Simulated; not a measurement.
**Charge state 0 of Si_i (6-fold void) in SiC (F-43m)**

One charge state (0) of a self-interstitial in SiC (F-43m), run in a cell of 54 host atoms with 1 Si put in.

Method: plane-wave PAW DFT, PBE; relaxation and single points of a defect supercell.

## (1) The starting structure

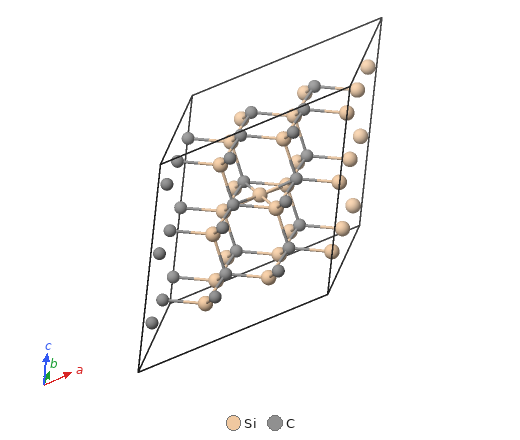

The starting structure, seen slightly off an axis (silicon light orange, carbon grey). Bonds to atoms that aren't drawn are left out.

The cell holds 55 atoms: 28 Si and 27 C. Its edges and angles: a = 9.290 Å, b = 9.290 Å, c = 9.290 Å, α = 60.0°, β = 60.0°, γ = 60.0°. It derives from SiC (space group F-43m). Nearest the centre at fractional (0.208, 0.208, 0.708): Si55 at 0.00 Å, C6 at 1.82 Å, Si23 at 1.82 Å, Si11 at 1.82 Å, C24 at 1.82 Å, C12 at 1.82 Å, Si29 at 1.82 Å, C22 at 2.84 Å.

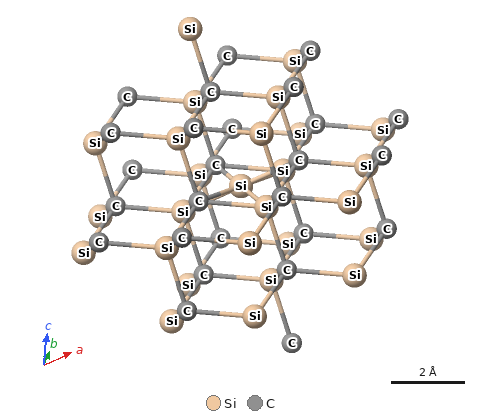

The atoms within 5 Å of the centre.

Structure file:

```xyz
55
Lattice="0.0000 6.5691 6.5691 6.5691 0.0000 6.5691 6.5691 6.5691 0.0000" Properties=species:S:1:pos:R:3 pbc="T T T"
Si    0.0000    0.0000    0.0000
C     1.0948    1.0948    1.0948
Si    2.1897    2.1897    0.0000
C     3.2845    3.2845    1.0948
Si    4.3794    4.3794    0.0000
C     5.4742    5.4742    1.0948
Si    2.1897    0.0000    2.1897
C     3.2845    1.0948    3.2845
Si    4.3794    2.1897    2.1897
C     5.4742    3.2845    3.2845
Si    6.5691    4.3794    2.1897
C     7.6639    5.4742    3.2845
Si    4.3794    0.0000    4.3794
C     5.4742    1.0948    5.4742
Si    6.5691    2.1897    4.3794
C     7.6639    3.2845    5.4742
Si    8.7588    4.3794    4.3794
C     9.8536    5.4742    5.4742
Si    0.0000    2.1897    2.1897
C     1.0948    3.2845    3.2845
Si    2.1897    4.3794    2.1897
C     3.2845    5.4742    3.2845
Si    4.3794    6.5691    2.1897
C     5.4742    7.6639    3.2845
Si    2.1897    2.1897    4.3794
C     3.2845    3.2845    5.4742
Si    4.3794    4.3794    4.3794
C     5.4742    5.4742    5.4742
Si    6.5691    6.5691    4.3794
C     7.6639    7.6639    5.4742
Si    4.3794    2.1897    6.5691
C     5.4742    3.2845    7.6639
Si    6.5691    4.3794    6.5691
C     7.6639    5.4742    7.6639
Si    8.7588    6.5691    6.5691
C     9.8536    7.6639    7.6639
Si    0.0000    4.3794    4.3794
C     1.0948    5.4742    5.4742
Si    2.1897    6.5691    4.3794
C     3.2845    7.6639    5.4742
Si    4.3794    8.7588    4.3794
C     5.4742    9.8536    5.4742
Si    2.1897    4.3794    6.5691
C     3.2845    5.4742    7.6639
Si    4.3794    6.5691    6.5691
C     5.4742    7.6639    7.6639
Si    6.5691    8.7588    6.5691
C     7.6639    9.8536    7.6639
Si    4.3794    4.3794    8.7588
C     5.4742    5.4742    9.8536
Si    6.5691    6.5691    8.7588
C     7.6639    7.6639    9.8536
Si    8.7588    8.7588    8.7588
C     9.8536    9.8536    9.8536
Si    6.0217    6.0217    2.7371
```

Known beforehand: the electronic dielectric constant, 7.06, and the static one, 10.43, computed on the host (DFPT, PBEsol, on the r2SCAN cell), and a cell off the functional's own equilibrium shifts the ionic part.

The cell's shortest repeat is 9.3 Å.

## (2) Relaxing the atoms, PBE

Each atom starts 0.05 Å or so off its site in a random direction: a symmetric start keeps its symmetry, and would miss off-centre moves and Jahn–Teller distortions. Forces are taken at the zone centre alone.

The input, q0.relax_smeared/input.yaml:

```yaml
crystal:
  lattice:
    - [0.0, 2.18969493, 2.18969493]
    - [2.18969493, 0.0, 2.18969493]
    - [2.18969493, 2.18969493, 0.0]
  atoms:
    - { symbol: Si, position: [0.0, 0.0, 0.0] }
    - { symbol: C, position: [0.25, 0.25, 0.25] }
  supercell: [3, 3, 3]
  defects:
    - { interstitial: { symbol: Si, position: [0.208333, 0.208333, 0.708333] } }
basis:
  ecutwfc: 420
  xc_grid: 2
hamiltonian:
  xc: pbe
  pseudopotentials: { kind: paw, paw: { folder: soft_1 } }
kpoints:
  mp_grid: { grid: [1, 1, 1] }
scf:
  occupations: { method: fermi_dirac, width: 0.01 }
  max_iter: 60
output:
  forces: true
  charged_corrections: { epsilon: 7.06, static_epsilon: 10.43 }
relax:
  f_tol: 0.01
  max_steps: 80
  random_displacement: { amplitude: 0.05, seed: 3413 }
checkpoint:
  write: "../q0.relax_smeared.run"
  compress: false
  write_wavefunctions: true
  write_every: 100000
```

Command:

```
> dft run input.yaml --threads 4 --pin off --max-ram 7536MiB --backend cpu --events-out ev --progress --plain --runs-dir out
```

Numbers of over 12 decimals in the logs are rounded to 6 here.

Log:

```text
[... repeated set-up lines and file paths are left out, and long positions are rounded to six places ...]
Engine: dft, aarch64-unknown-linux-gnu
Pseudopotentials: kind: paw
Pseudopotential: Si, paw, valence charge 4, recommended cutoff 420 eV (normal), soft_1/Si.paw
Pseudopotential: C, paw, valence charge 4, recommended cutoff 420 eV (normal), soft_1/C.paw
Functional definition: PBE
  parameter kappa = 0.804
  parameter beta = 0.066725
  exchange = pbe_x(kappa = kappa, mu = beta*pi^2/3)
  correlation = pbe_c(beta = beta)
Crystal: 55 atoms, lattice volume = 566.950 Å³
Basis set: ecut = 420 eV, 11017 PW (Γ), exchange–correlation on 128×128×128 points (8 copies of the dense FFT grid, shifted against one another)
Bands: 165, of which v1, the nominal top of the filled ones, is band 110 counted from 1 (109 counted from 0)
Symmetry: 1 space group operations
k-points: 1
Non-local potential: Si, projectors of the file, l = 0: 2, l = 1: 2, l = 2: 1
Non-local potential: C, projectors of the file, l = 0: 2, l = 1: 2, l = 2: 1
PAW form: soft (Blöchl's): semilocal exchange-correlation on the pseudo side does not see the compensation charge
PAW one-centre angular grid: Si, 110 points (default); XC on 64 Gauss nodes
PAW one-centre angular grid: C, 110 points (default); XC on 64 Gauss nodes
Initial density: superposition of atomic densities (chi_scale 0.1, normalization cell, long waves kept (reshape's long-wave potential 0.08 eV rms))
Initial wavefunctions: pseudopotential atomic-orbital guess
Functional: x = pbe(κ = 0.804, μ = 0.219515), c = pbe(β = 0.066725)
SCF iter   1: F=—  HF=-24603.518585 eV  |F-HF|=—  |Δ(HF+E_count)|=         —  Δρ=1.43e-1  dr2=1.48e2  ethr=3.10e-3  ⟨swp⟩=7.0  Hψ=826  notcnv=0  defer=16
preconditioner: auto → Resta (q_TF=auto, 2.330 Å⁻¹)  ε∞=4.5  [insulator: Δε(μ)=0.185 eV  Ē_g=12.393 eV  σ=0.010 eV  W_gap=1.00  n_scr=112 (ndim 8)  ℏωp=23.1 eV  f_vac=0.000  D(μ)=0.04/eV (n_scr^D=0)  ε∞_Penn≈4.5]
SCF iter   2: F=—  HF=-24561.118481 eV  |F-HF|=—  |Δ(HF+E_count)|=    4.24e1  Δρ=5.11e-2  dr2=1.54e1  ethr=3.10e-3  ⟨swp⟩=3.0  Hψ=356  notcnv=0  defer=50
SCF iter   3: F=—  HF=-24558.385444 eV  |F-HF|=—  |Δ(HF+E_count)|=    2.73e0  Δρ=2.42e-2  dr2=4.36e0  ethr=3.10e-3  ⟨swp⟩=4.0  Hψ=235  notcnv=0  defer=50
SCF iter   4: F=—  HF=-24557.824531 eV  |F-HF|=—  |Δ(HF+E_count)|=   5.61e-1  Δρ=1.21e-2  dr2=1.21e0  ethr=1.98e-3  ⟨swp⟩=4.0  Hψ=207  notcnv=0  defer=48
SCF iter   5: F=—  HF=-24557.800973 eV  |F-HF|=—  |Δ(HF+E_count)|=   2.36e-2  Δρ=6.30e-3  dr2=3.81e-1  ethr=5.48e-4  ⟨swp⟩=3.0  Hψ=128  notcnv=0  defer=48
SCF iter   6: F=—  HF=-24557.793729 eV  |F-HF|=—  |Δ(HF+E_count)|=   7.24e-3  Δρ=2.74e-3  dr2=5.65e-2  ethr=1.73e-4  ⟨swp⟩=2.0  Hψ=124  notcnv=0  defer=48
SCF iter   7: F=—  HF=-24557.796192 eV  |F-HF|=—  |Δ(HF+E_count)|=   2.46e-3  Δρ=1.59e-3  dr2=2.55e-2  ethr=2.57e-5  ⟨swp⟩=2.0  Hψ=206  notcnv=0  defer=48
SCF iter   8: F=—  HF=-24557.796964 eV  |F-HF|=—  |Δ(HF+E_count)|=   7.72e-4  Δρ=9.34e-4  dr2=9.33e-3  ethr=1.16e-5  ⟨swp⟩=2.0  Hψ=125  notcnv=0  defer=48
SCF iter   9: F=—  HF=-24557.797374 eV  |F-HF|=—  |Δ(HF+E_count)|=   4.10e-4  Δρ=3.42e-4  dr2=9.02e-4  ethr=4.24e-6  ⟨swp⟩=2.0  Hψ=118  notcnv=0  defer=48
SCF iter  10: F=—  HF=-24557.798052 eV  |F-HF|=—  |Δ(HF+E_count)|=   6.78e-4  Δρ=2.89e-4  dr2=8.26e-4  ethr=4.10e-7  ⟨swp⟩=2.0  Hψ=166  notcnv=0  defer=48
SCF iter  11: F=—  HF=-24557.798112 eV  |F-HF|=—  |Δ(HF+E_count)|=   6.06e-5  Δρ=5.21e-5  dr2=1.89e-5  ethr=3.75e-7  ⟨swp⟩=2.0  Hψ=118  notcnv=0  defer=48
SCF iter  12: F=-24557.798122 eV  HF=-24557.798122 eV  |F-HF|=6.10e-9  |Δ(HF+E_count)|=   9.93e-6  Δρ=1.65e-5  dr2=1.60e-6  ethr=1.14e-9  ⟨swp⟩=4.0  Hψ=628  notcnv=0
SCF 1 converged in 12 iterations: F = -24557.798122 eV  dr2 = 1.60e-6
  greatest PAW one-centre occupation: 0.731 electrons in one spin orbital (limit 2), on the Si atom at site 54 (counted from 0), in its partial waves of l = 0
relax step   1: F+E_penalty+E_count = -24557.79812233 eV  Δ(F+E_penalty+E_count) = +0.000e0 eV  max|allowed force component| = 1.333e1 eV/Å  Δτ_max = 0.0000 Å  (12 SCF iters, dr2 threshold 2.50e-6 eV, accepted)
[... the SCF cycles and remarks between the steps are left out from here to the last step ...]
relax step   2: F+E_penalty+E_count = -24563.88461739 eV  Δ(F+E_penalty+E_count) = -6.086e0 eV  max|allowed force component| = 4.798e0 eV/Å  Δτ_max = 0.1772 Å  (8 SCF iters, dr2 threshold 1.00e-4 eV, accepted)
relax step   3: F+E_penalty+E_count = -24565.65403447 eV  Δ(F+E_penalty+E_count) = -1.769e0 eV  max|allowed force component| = 1.470e0 eV/Å  Δτ_max = 0.2000 Å  (6 SCF iters, dr2 threshold 1.00e-4 eV, accepted)
relax step   4: F+E_penalty+E_count = -24566.28753956 eV  Δ(F+E_penalty+E_count) = -6.335e-1 eV  max|allowed force component| = 7.743e-1 eV/Å  Δτ_max = 0.1919 Å  (5 SCF iters, dr2 threshold 1.00e-4 eV, accepted)
relax step   5: F+E_penalty+E_count = -24566.52393434 eV  Δ(F+E_penalty+E_count) = -2.364e-1 eV  max|allowed force component| = 1.101e0 eV/Å  Δτ_max = 0.1275 Å  (5 SCF iters, dr2 threshold 5.63e-5 eV, accepted)
relax step   6: F+E_penalty+E_count = -24566.69469413 eV  Δ(F+E_penalty+E_count) = -1.708e-1 eV  max|allowed force component| = 9.037e-1 eV/Å  Δτ_max = 0.1186 Å  (5 SCF iters, dr2 threshold 1.00e-4 eV, accepted)
relax step   7: F+E_penalty+E_count = -24566.93564435 eV  Δ(F+E_penalty+E_count) = -2.410e-1 eV  max|allowed force component| = 4.102e-1 eV/Å  Δτ_max = 0.2000 Å  (5 SCF iters, dr2 threshold 1.00e-4 eV, accepted)
relax step   8: F+E_penalty+E_count = -24567.00136504 eV  Δ(F+E_penalty+E_count) = -6.572e-2 eV  max|allowed force component| = 4.517e-1 eV/Å  Δτ_max = 0.0698 Å  (5 SCF iters, dr2 threshold 3.47e-5 eV, accepted)
relax step   9: F+E_penalty+E_count = -24567.14724455 eV  Δ(F+E_penalty+E_count) = -1.459e-1 eV  max|allowed force component| = 4.327e-1 eV/Å  Δτ_max = 0.2000 Å  (5 SCF iters, dr2 threshold 4.20e-5 eV, accepted)
relax step  10: F+E_penalty+E_count = -24567.31260411 eV  Δ(F+E_penalty+E_count) = -1.654e-1 eV  max|allowed force component| = 6.816e-1 eV/Å  Δτ_max = 0.1986 Å  (5 SCF iters, dr2 threshold 1.00e-4 eV, accepted)
relax step  11: F+E_penalty+E_count = -24567.44941171 eV  Δ(F+E_penalty+E_count) = -1.368e-1 eV  max|allowed force component| = 1.380e0 eV/Å  Δτ_max = 0.1992 Å  (5 SCF iters, dr2 threshold 1.00e-4 eV, accepted)
relax step  12: F+E_penalty+E_count = -24567.70969887 eV  Δ(F+E_penalty+E_count) = -2.603e-1 eV  max|allowed force component| = 1.883e-1 eV/Å  Δτ_max = 0.1359 Å  (5 SCF iters, dr2 threshold 1.00e-4 eV, accepted)
relax step  13: F+E_penalty+E_count = -24567.71932407 eV  Δ(F+E_penalty+E_count) = -9.625e-3 eV  max|allowed force component| = 8.366e-2 eV/Å  Δτ_max = 0.0204 Å  (5 SCF iters, dr2 threshold 2.22e-6 eV, accepted)
relax step  14: F+E_penalty+E_count = -24567.71983972 eV  Δ(F+E_penalty+E_count) = -5.157e-4 eV  max|allowed force component| = 2.128e-2 eV/Å  Δτ_max = 0.0053 Å  (5 SCF iters, dr2 threshold 4.37e-7 eV, accepted)
SCF iter   1: F=—  HF=-24567.719591 eV  |F-HF|=—  |Δ(HF+E_count)|=         —  Δρ=1.15e-4  dr2=8.56e-5  ethr=3.69e-7  ⟨swp⟩=4.0  Hψ=384  notcnv=0  defer=50
SCF iter   2: F=—  HF=-24567.719938 eV  |F-HF|=—  |Δ(HF+E_count)|=   3.47e-4  Δρ=5.62e-5  dr2=1.85e-5  ethr=3.89e-8  ⟨swp⟩=3.0  Hψ=273  notcnv=0  defer=50
SCF iter   3: F=—  HF=-24567.719933 eV  |F-HF|=—  |Δ(HF+E_count)|=   5.32e-6  Δρ=1.11e-5  dr2=5.55e-7  ethr=8.42e-9  ⟨swp⟩=2.0  Hψ=210  notcnv=0  defer=50
SCF iter   4: F=-24567.719933 eV  HF=-24567.719933 eV  |F-HF|=9.17e-9  |Δ(HF+E_count)|=   4.57e-8  Δρ=2.99e-6  dr2=4.99e-8  ethr=4.55e-11  ⟨swp⟩=5.0  Hψ=581  notcnv=0
SCF 15 converged in 4 iterations: F = -24567.719933 eV  dr2 = 4.99e-8
relax step  15: F+E_penalty+E_count = -24567.71993263 eV  Δ(F+E_penalty+E_count) = -9.291e-5 eV  max|allowed force component| = 4.525e-3 eV/Å  Δτ_max = 0.0014 Å  (4 SCF iters, accepted)
NSCF: frozen V_eff on 1 k-points
the band table was solved once a step of the walk had ended and its energy, with any forces and stress, was formed, with the checks that follow a solve (875 applications of the Hamiltonian). They found nothing against the state; [...]
SCF converged after 4 iterations
Free energy (F): -24567.719933 eV
Harris-Foulkes:  -24567.719933 eV  (|F-HF|=9.17e-9)
Internal energy: -24567.719933 eV  (E = F + TS)
E sigma→0 (E₀):  -24567.719933 eV
Fermi energy:    11.274694 eV
--- Per-component energies (eV) ---
  E_band       = 848.600223
  E_kinetic    = 3700.801370
  E_local      = -2628.806104  (includes V_loc(G=0)·N_el)
  E_nonlocal   = 1231.407254
  E_hartree    = 898.170563
  E_xc         = -2915.301116
  E_vxc        = -2990.797118  (∫ρ·V_xc dr)
  E_paw        = -17030.766562  (= ΣΔE_a)
  E_vpaw       = -260.347805  (= ΣTr[D̂ρ^β])
  E_aug_tail   = 0.001441  (compensation charges beyond the density's cutoff)
  E_ewald      = -7823.226779
  E_smearing   = -0.000000  (= −TS)
  E_closure    = -0.000000  (closes the sum)
  Σ components = -24567.719933   (vs F -24567.719933, Δ=0.00e0)
--- Forces (eV/Å), atoms counted from 1 ---
  atom   1  Si     0.00072473     0.00232959     0.00045236
  atom   2  C      0.00014165    -0.00086947     0.00053507
  [... 3 atoms left out ...]
  atom   6  C      0.00103277     0.00092289     0.00127671
  [... 3 atoms left out ...]
  atom  10  C     -0.00108105    -0.00143140    -0.00026256
  atom  11  Si     0.00012996    -0.00266145     0.00131850
  atom  12  C     -0.00016862     0.00146711     0.00031534
  [... 9 atoms left out ...]
  atom  22  C     -0.00072473    -0.00100835     0.00087508
  atom  23  Si     0.00075472     0.00330741     0.00232297
  atom  24  C      0.00005886     0.00149748     0.00028581
  [... 4 atoms left out ...]
  atom  29  Si     0.00224603     0.00074908     0.00058847
  [... 25 atoms left out ...]
  atom  55  Si    -0.00017577     0.00289929    -0.00172634
  max |Σ_I F_I| component: 5.43e-5 eV/Å
--- Band table (eV) ---
  k-point 0: bands = ["-6.0127", "-4.5744", "-4.1191", "-3.8969", [... 157 left out ...] "17.8984", "18.2341", "18.3559", "18.4176"]
--- Relaxed structure (15 steps of the walk, 15 accepted, 0 SCFs on fresh bases) ---
  F+E_penalty+E_count = -24567.71993263 eV   max|allowed force component| = 4.525e-3 eV/Å
  atoms:
    - { symbol: Si, position: [-0.001250, -0.006408, 0.002840] }
    - { symbol: C, position: [0.083308, 0.080000, 0.082790] }
    [... 3 atoms left out ...]
    - { symbol: C, position: [0.081139, 0.072642, 0.754964] }
    [... 3 atoms left out ...]
    - { symbol: C, position: [0.079191, 0.414951, 0.415022] }
    - { symbol: Si, position: [0.004517, 0.323010, 0.663393] }
    - { symbol: C, position: [0.085241, 0.412727, 0.749999] }
    [... 9 atoms left out ...]
    - { symbol: C, position: [0.419133, 0.072640, 0.416983] }
    - { symbol: Si, position: [0.333788, -0.021676, 0.669633] }
    - { symbol: C, position: [0.423473, 0.050102, 0.759290] }
    [... 4 atoms left out ...]
    - { symbol: Si, position: [0.299527, 0.476831, 0.635313] }
    [... 25 atoms left out ...]
    - { symbol: Si, position: [0.299509, 0.249021, 0.635305] }
```

It took 26 s on 4 threads of Arm Neoverse V2, shared host; peak memory 0.64 GiB.

Step by step:

```
step  energy less that of the first step (eV)  largest force component (eV/Å)
   1                                   0.0000                         13.3317
   2                                  -6.0865                          4.7979
   3                                  -7.8559                          1.4700
   4                                  -8.4894                          0.7743
   5                                  -8.7258                          1.1007
   6                                  -8.8966                          0.9037
   7                                  -9.1375                          0.4102
   8                                  -9.2032                          0.4517
   9                                  -9.3491                          0.4327
  10                                  -9.5145                          0.6816
  11                                  -9.6513                          1.3803
  12                                  -9.9116                          0.1883
  13                                  -9.9212                          0.0837
  14                                  -9.9217                          0.0213
  15                                  -9.9218                          0.0045
```

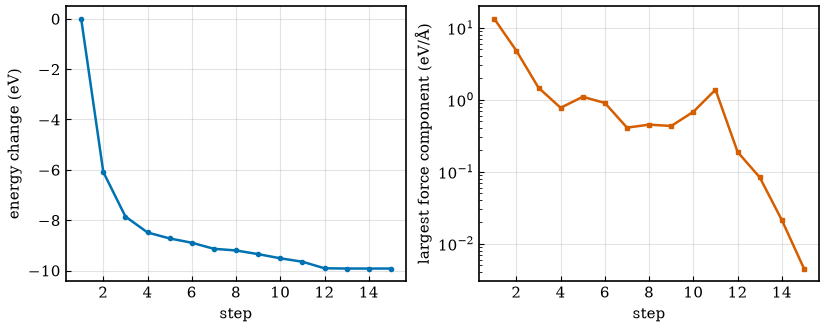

Energy and largest force along the relaxation.

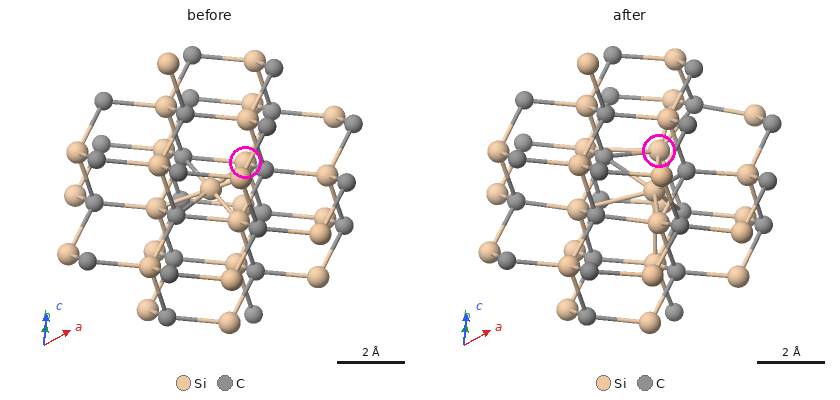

Before and after: the atoms that start within 5 Å of the centre. Si29, which moves most, is ringed if it is among them.

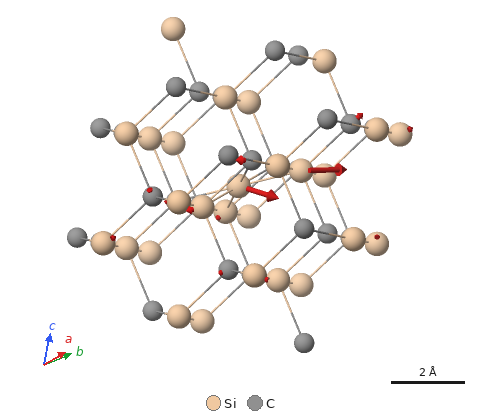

Displacements in the relaxation from the typed sites near the centre, exaggerated, the mean shift taken out; the longest in the cell stands for 1.12 Å.

The atoms that moved most (Å, from the sites as typed, ahead of the random displacement, the mean shift of all atoms taken out):

```
atom      dx      dy      dz  length
Si29   0.738  -0.440   0.719   1.120
Si55  -0.211   0.107   0.864   0.896
 C24  -0.156   0.093  -0.176   0.253
 C30   0.136   0.093   0.116   0.202
Si23  -0.121   0.010  -0.141   0.187
Si35   0.102   0.010   0.082   0.131
Si27  -0.020  -0.004  -0.108   0.110
 C36  -0.010   0.094  -0.030   0.099
```

The largest force component ends at 0.0045 eV/Å, within the tolerance of 0.01 eV/Å. The energy fell by 9.92 eV, counted from the randomly displaced start.

Neighbours of Si55 at the end:

```
atom  distance (Å)
 C24         1.771
 C12         1.970
 C28         1.971
Si29         2.116
Si23         2.242
Si27         2.373
Si11         2.373
 C22         2.699
  C6         2.699
```

Among the bonds that opened: Si29–C24 1.90 to 3.25 Å.

Among the atoms that came to bonding distance: Si27–Si55 2.37 Å (from 2.84); C28–Si55 1.97 Å (from 2.84); Si29–Si17 2.37 Å (from 3.10).

(Continued in part 2 of 2.)

[Logs are printed without paths, hosts, clocks, repeated set-up lines and the standing remarks that a program may print on its own settings, such as how far it seeks lower states.]

[Hosts, paths, dates, database ids (printed as entryN), source tags and the programs' standing remarks are cut or masked in the printed files.]

[A defect's name tells the site on which it was built; relaxed atoms can leave that site.]

[For some hosts the program warned that the k-mesh of the response run may be too coarse for force constants and the static dielectric constant; such warnings are not shown here.]
